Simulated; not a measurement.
# CH5F2GeN: one molecule under many settings

How do the results and run time of CH5F2GeN respond when the settings are drawn wide?

Method: the settings change from run to run; program: unnamed code, Gaussian basis.

## 1. The relaxed structure

The structure was relaxed beforehand with PBE0-D4 in a triple-zeta def2 set.

SMILES `C[NH][GeH]([F])[F]`, 10 atoms, charge 0, spin multiplicity 1.

Atoms are counted from 1 here; the program's logs count them from 0.

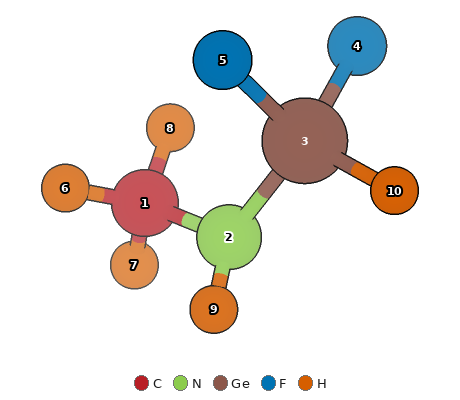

The structure; carbon red, nitrogen green, germanium brown, fluorine blue, hydrogen orange; atoms are numbered from 1 in the order of the file.

## 2. r2SCAN50/def2-TZVPP

This run has charge +1, multiplicity 2, high accuracy.

File in.yaml:

```yaml
crystal:
  periodic: [false, false, false]
  atoms:
    - {symbol: C, position_ang: [-0.933293, -0.828587, 0.677507]}
    - {symbol: N, position_ang: [0.426226, -0.340040, 0.515940]}
    - {symbol: Ge, position_ang: [0.878956, 0.788831, -0.798168]}
    - {symbol: F, position_ang: [0.330866, 0.075904, -2.268680]}
    - {symbol: F, position_ang: [-0.020534, 2.269641, -0.764556]}
    - {symbol: H, position_ang: [-1.585938, -0.134354, 1.218169]}
    - {symbol: H, position_ang: [-0.925797, -1.783545, 1.208723]}
    - {symbol: H, position_ang: [-1.372829, -1.008663, -0.304811]}
    - {symbol: H, position_ang: [0.922673, -0.217004, 1.384977]}
    - {symbol: H, position_ang: [2.362671, 1.126717, -0.866202]}
basis:
  gaussian: {orbitals: def2-TZVPP}
total_charge: 1
magnetization: {spin_polarized: true, initial_magnetization: 1}
hamiltonian: {xc: {name: r2SCAN50}}
accuracy: high
```

Run with:

```bash
$ dft run in.yaml --threads 4 --pin off --events-out ev --progress --plain --max-ram 10444MiB
```

Output:

```text
Functional definition: r2SCAN50
  name "r2SCAN50"
  cite "Bursch, Neugebauer, Ehlert & Grimme, J. Chem. Phys. 156, 134105 (2022) doi:10.1063/5.0086040"
  cite "Furness, Kaplan, Ning, Perdew & Sun, J. Phys. Chem. Lett. 11, 8208 (2020) doi:10.1021/acs.jpclett.0c02405"
  cite "Furness, Kaplan, Ning, Perdew & Sun, J. Phys. Chem. Lett. 11, 9248 (2020) doi:10.1021/acs.jpclett.0c03077"
  parent r2scan
  parameter a = 0.5
  parameter k0 = 0.174
  parameter k1 = 0.065
  parameter a1 = 4.9479
  exchange = (1 - a)*r2scan_x(k0 = k0, k1 = k1, a1 = a1) + a*exact_x
  correlation = r2scan_c
4195 factors; integrals over basis functions are off by at most 3.9e-8 eV
mean field evaluation 1: about -64539.5665 eV, gradient 5.6e1 eV
mean field evaluation 2: about -64536.7568 eV, gradient 6.7e1 eV
mean field evaluation 4: about -64549.6462 eV, gradient 2.5e0 eV
mean field evaluation 8: about -64549.8069 eV, gradient 4.9e-1 eV
mean field evaluation 16: about -64549.8119 eV, gradient 4.4e-3 eV
mean field evaluation 32: about -64549.8119 eV, gradient 2.7e-7 eV
mean field -64549.81194235 eV, -2372.1618354475 hartree, gradient 5.0e-8 eV, S^2 0.759060; 0 other end points of the search recorded, 0 dependent functions left out
reference -64549.81194362 eV, -2372.1618354942 hartree; 34, 33 occupied and 208, 209 virtual orbitals, 4195 factors
Total energy: -64549.81194362 eV, -2372.1618354942 hartree
```

It took 18 s on 4 threads of INTEL XEON PLATINUM 8581C at 2.30GHz, shared host; peak memory 2.2 GiB.

⟨S²⟩ 0.759.

## 3. HSE06/def2-TZVP

Set apart from the defaults: atoms shaken by 0.15 Å, D4 dispersion.

File in.yaml:

```yaml
crystal:
  periodic: [false, false, false]
  atoms:
    - {symbol: C, position_ang: [-0.974764, -0.919535, 0.742890]}
    - {symbol: N, position_ang: [0.126555, -0.372748, 0.320952]}
    - {symbol: Ge, position_ang: [0.651232, 0.810309, -1.004289]}
    - {symbol: F, position_ang: [0.499558, 0.201739, -2.005297]}
    - {symbol: F, position_ang: [-0.266437, 2.201580, -0.651207]}
    - {symbol: H, position_ang: [-1.630843, 0.054250, 1.280645]}
    - {symbol: H, position_ang: [-1.061999, -1.812982, 1.119385]}
    - {symbol: H, position_ang: [-1.528655, -1.083416, 0.052851]}
    - {symbol: H, position_ang: [1.003360, -0.444763, 1.229804]}
    - {symbol: H, position_ang: [2.501563, 1.117776, -0.922763]}
basis:
  gaussian: {orbitals: def2-TZVP}
hamiltonian: {xc: {name: HSE06}, dispersion: d4}
```

Launched as before.

Output:

```text
Functional definition: HSE06
  name "HSE06"
  cite "Heyd, Scuseria & Ernzerhof, J. Chem. Phys. 118, 8207 (2003) doi:10.1063/1.1564060"
  cite "Krukau, Vydrov, Izmaylov & Scuseria, J. Chem. Phys. 125, 224106 (2006) doi:10.1063/1.2404663"
  cite "Heyd & Scuseria, J. Chem. Phys. 120, 7274 (2004) doi:10.1063/1.1668634"
  cite "Ernzerhof & Perdew, J. Chem. Phys. 109, 3313 (1998) doi:10.1063/1.476928"
  cite "Perdew, Burke & Ernzerhof, Phys. Rev. Lett. 77, 3865 (1996) doi:10.1103/PhysRevLett.77.3865"
  parent pbe
  parameter a = 0.25
  parameter omega = 0.11/bohr
  # The whole range is PBE's own exchange, as in plane waves. The composition of these papers is wPBEh.
  exchange = pbe_x - a*pbe_x_sr(omega) + a*exact_x_sr(omega)
  correlation = pbe_c
1268 factors; their error is unknown
91 factors; integrals over basis functions are off by at most 3.6e-7 eV
mean field evaluation 1: about -64517.4188 eV, gradient 9.0e1 eV
mean field evaluation 2: about -64473.1345 eV, gradient 1.5e2 eV
mean field evaluation 4: about -64531.3501 eV, gradient 1.3e1 eV
mean field evaluation 8: about -64531.5862 eV, gradient 2.4e-1 eV
mean field evaluation 16: about -64531.8775 eV, gradient 2.2e-4 eV
mean field -64531.87745472 eV, -2371.5027551836 hartree, gradient 9.1e-6 eV, S^2 0.000000; 0 other end points of the search recorded, 0 dependent functions left out
reference -64531.87749297 eV, -2371.5027565892 hartree; 34, 34 occupied and 168, 168 virtual orbitals, 1268 factors
Total energy: -64532.03189913 eV, -2371.5084309107 hartree
```

Run time: 1.5 s. Hardware: 4 threads of INTEL XEON PLATINUM 8581C at 2.30GHz, shared host; peak memory 0.49 GiB.

## 4. SVWN5/STO-3G

Options: atoms shaken by 0.03 Å.

File in.yaml:

```yaml
crystal:
  periodic: [false, false, false]
  atoms:
    - {symbol: C, position_ang: [-0.930337, -0.815695, 0.701207]}
    - {symbol: N, position_ang: [0.469641, -0.321685, 0.485854]}
    - {symbol: Ge, position_ang: [0.904055, 0.807359, -0.817233]}
    - {symbol: F, position_ang: [0.335101, 0.116491, -2.319373]}
    - {symbol: F, position_ang: [0.003918, 2.246876, -0.757947]}
    - {symbol: H, position_ang: [-1.592858, -0.118560, 1.181575]}
    - {symbol: H, position_ang: [-0.933917, -1.804423, 1.170524]}
    - {symbol: H, position_ang: [-1.377569, -1.047777, -0.281728]}
    - {symbol: H, position_ang: [0.979994, -0.231436, 1.396765]}
    - {symbol: H, position_ang: [2.342466, 1.111862, -0.847832]}
basis:
  gaussian: {orbitals: STO-3G}
hamiltonian: {xc: {name: SVWN5}}
```

Same command.

Output:

```text
Functional definition: SVWN5
  name "SVWN5"
  cite "Dirac, Proc. Camb. Phil. Soc. 26, 376 (1930) doi:10.1017/S0305004100016108"
  cite "Slater, Phys. Rev. 81, 385 (1951) doi:10.1103/PhysRev.81.385"
  cite "Vosko, Wilk & Nusair, Can. J. Phys. 58, 1200 (1980) doi:10.1139/p80-159"
  exchange = slater_x
  correlation = vwn5_c
543 factors; integrals over basis functions are off by at most 3.0e-5 eV
mean field evaluation 1: about -63588.0418 eV, gradient 2.0e2 eV
mean field evaluation 2: about -63591.8408 eV, gradient 1.2e2 eV
mean field evaluation 4: about -63641.5013 eV, gradient 3.8e1 eV
mean field evaluation 8: about -63647.7830 eV, gradient 6.5e-1 eV
mean field evaluation 16: about -63647.6980 eV, gradient 1.6e-5 eV
mean field -63647.69797191 eV, -2339.0097585083 hartree, gradient 1.7e-5 eV, S^2 0.000000; 0 other end points of the search recorded, 0 dependent functions left out
reference -63647.69799170 eV, -2339.0097592358 hartree; 34, 34 occupied and 9, 9 virtual orbitals, 543 factors
Total energy: -63647.69799170 eV, -2339.0097592358 hartree
```

Wall time 0.2 s (4 threads of INTEL XEON PLATINUM 8581C at 2.30GHz, shared host).

## 5. wPBEh/aug-cc-pVDZ

Options: relativity set to none.

File in.yaml:

```yaml
crystal:
  periodic: [false, false, false]
  atoms:
    - {symbol: C, position_ang: [-0.933293, -0.828587, 0.677507]}
    - {symbol: N, position_ang: [0.426226, -0.340040, 0.515940]}
    - {symbol: Ge, position_ang: [0.878956, 0.788831, -0.798168]}
    - {symbol: F, position_ang: [0.330866, 0.075904, -2.268680]}
    - {symbol: F, position_ang: [-0.020534, 2.269641, -0.764556]}
    - {symbol: H, position_ang: [-1.585938, -0.134354, 1.218169]}
    - {symbol: H, position_ang: [-0.925797, -1.783545, 1.208723]}
    - {symbol: H, position_ang: [-1.372829, -1.008663, -0.304811]}
    - {symbol: H, position_ang: [0.922673, -0.217004, 1.384977]}
    - {symbol: H, position_ang: [2.362671, 1.126717, -0.866202]}
basis:
  gaussian: {orbitals: aug-cc-pVDZ}
hamiltonian: {xc: {name: wPBEh}, pseudopotentials: {relativity: none}}
output: {forces: true}
```

Launched as before.

Output:

```text
Functional definition: wPBEh
  name "wPBEh"
  cite "Heyd, Scuseria & Ernzerhof, J. Chem. Phys. 118, 8207 (2003) doi:10.1063/1.1564060"
  cite "Krukau, Vydrov, Izmaylov & Scuseria, J. Chem. Phys. 125, 224106 (2006) doi:10.1063/1.2404663"
  cite "Heyd & Scuseria, J. Chem. Phys. 120, 7274 (2004) doi:10.1063/1.1668634"
  cite "Ernzerhof & Perdew, J. Chem. Phys. 109, 3313 (1998) doi:10.1063/1.476928"
  cite "Perdew, Burke & Ernzerhof, Phys. Rev. Lett. 77, 3865 (1996) doi:10.1103/PhysRevLett.77.3865"
  parent pbe
  parameter a = 0.25
  parameter omega = 0.11/bohr
  exchange = wpbe_x - a*pbe_x_sr(omega) + a*exact_x_sr(omega)
  correlation = pbe_c
1713 factors; integrals over basis functions are off by at most 7.5e-4 eV
205 factors; integrals over basis functions are off by at most 4.7e-7 eV
mean field evaluation 1: about -64536.9767 eV, gradient 7.5e1 eV
mean field evaluation 2: about -64513.0059 eV, gradient 1.3e2 eV
mean field evaluation 4: about -64547.9724 eV, gradient 9.8e0 eV
mean field evaluation 8: about -64548.1616 eV, gradient 7.1e-1 eV
mean field evaluation 16: about -64548.1626 eV, gradient 4.2e-5 eV
mean field -64548.16255437 eV, -2372.1012215570 hartree, gradient 4.2e-5 eV, S^2 0.000000; 0 other end points of the search recorded, 0 dependent functions left out
the calculation of the forces begins
reference -64548.16262179 eV, -2372.1012240348 hartree; 34, 34 occupied and 139, 139 virtual orbitals, 1713 factors
Total energy: -64548.16262179 eV, -2372.1012240348 hartree
Atom 0 at    -0.933293    -0.828587     0.677507 Å, force     0.033250     0.045804    -0.006245 eV/Å
Atom 1 at     0.426226    -0.340040     0.515940 Å, force    -0.024676    -0.221723     0.069863 eV/Å
Atom 2 at     0.878956     0.788831    -0.798168 Å, force     0.576520    -0.073423     0.333559 eV/Å
Atom 3 at     0.330866     0.075904    -2.268680 Å, force    -0.203408    -0.248946    -0.529786 eV/Å
Atom 4 at    -0.020534     2.269641    -0.764556 Å, force    -0.328978     0.538304    -0.013648 eV/Å
Atom 5 at    -1.585938    -0.134354     1.218169 Å, force    -0.115176     0.124332     0.100916 eV/Å
Atom 6 at    -0.925797    -1.783545     1.208723 Å, force     0.011446    -0.169670     0.097214 eV/Å
Atom 7 at    -1.372829    -1.008663    -0.304811 Å, force    -0.074065    -0.035349    -0.182104 eV/Å
Atom 8 at     0.922673    -0.217004     1.384977 Å, force     0.093016     0.034774     0.140033 eV/Å
Atom 9 at     2.362671     1.126717    -0.866202 Å, force     0.032071     0.005897    -0.009802 eV/Å
Dipole moment:     0.251864    -0.233271     0.569333 e Å
```

Wall time 2.9 s (4 threads of INTEL XEON PLATINUM 8581C at 2.30GHz, shared host); peak memory 0.62 GiB.

Largest force 0.670 eV/Å, dipole 3.19 D.

## 6. BHLYP/cc-pVTZ

This run has atoms shaken by 0.15 Å, D4 dispersion.

File in.yaml:

```yaml
crystal:
  periodic: [false, false, false]
  atoms:
    - {symbol: C, position_ang: [-0.886028, -0.658205, 0.977560]}
    - {symbol: N, position_ang: [0.444990, -0.249765, 0.381288]}
    - {symbol: Ge, position_ang: [0.882108, 0.905761, -0.665558]}
    - {symbol: F, position_ang: [0.177601, 0.048997, -2.037714]}
    - {symbol: F, position_ang: [-0.107931, 2.439734, -0.691902]}
    - {symbol: H, position_ang: [-1.726915, -0.208880, 1.125922]}
    - {symbol: H, position_ang: [-0.860147, -1.822104, 1.288570]}
    - {symbol: H, position_ang: [-1.319731, -1.095447, -0.499961]}
    - {symbol: H, position_ang: [0.986046, -0.279002, 1.121341]}
    - {symbol: H, position_ang: [2.437314, 1.058303, -0.806733]}
basis:
  gaussian: {orbitals: cc-pVTZ}
hamiltonian: {xc: {name: BHLYP}, dispersion: d4}
```

The command is unchanged.

Output:

```text
Functional definition: BHLYP
  name "BHLYP"
  cite "Becke, J. Chem. Phys. 98, 1372 (1993) doi:10.1063/1.464304"
  cite "Becke, Phys. Rev. A 38, 3098 (1988) doi:10.1103/PhysRevA.38.3098"
  cite "Lee, Yang & Parr, Phys. Rev. B 37, 785 (1988) doi:10.1103/PhysRevB.37.785"
  parameter a = 0.5
  exchange = (1 - a)*b88_x + a*exact_x
  correlation = lyp_c
1503 factors; their error is unknown
mean field evaluation 1: about -64550.5019 eV, gradient 6.5e1 eV
mean field evaluation 2: about -64547.9465 eV, gradient 7.8e1 eV
mean field evaluation 4: about -64557.6602 eV, gradient 2.0e0 eV
mean field evaluation 8: about -64558.0891 eV, gradient 1.8e-1 eV
mean field evaluation 16: about -64558.0892 eV, gradient 3.4e-5 eV
mean field -64558.08919281 eV, -2372.4660187911 hartree, gradient 3.4e-5 eV, S^2 0.000000; 0 other end points of the search recorded, 0 dependent functions left out
reference -64558.08936965 eV, -2372.4660252900 hartree; 34, 34 occupied and 199, 199 virtual orbitals, 1503 factors
Total energy: -64558.33286618 eV, -2372.4749736223 hartree
```

Run time: 1.6 s. Hardware: 4 threads of INTEL XEON PLATINUM 8581C at 2.30GHz, shared host; peak memory 0.52 GiB.

[end of part 1 of 2]

Hardware for the timed runs behind this: 4 threads of Intel Xeon Platinum 8581C. The machines were shared, and the program was a development build.
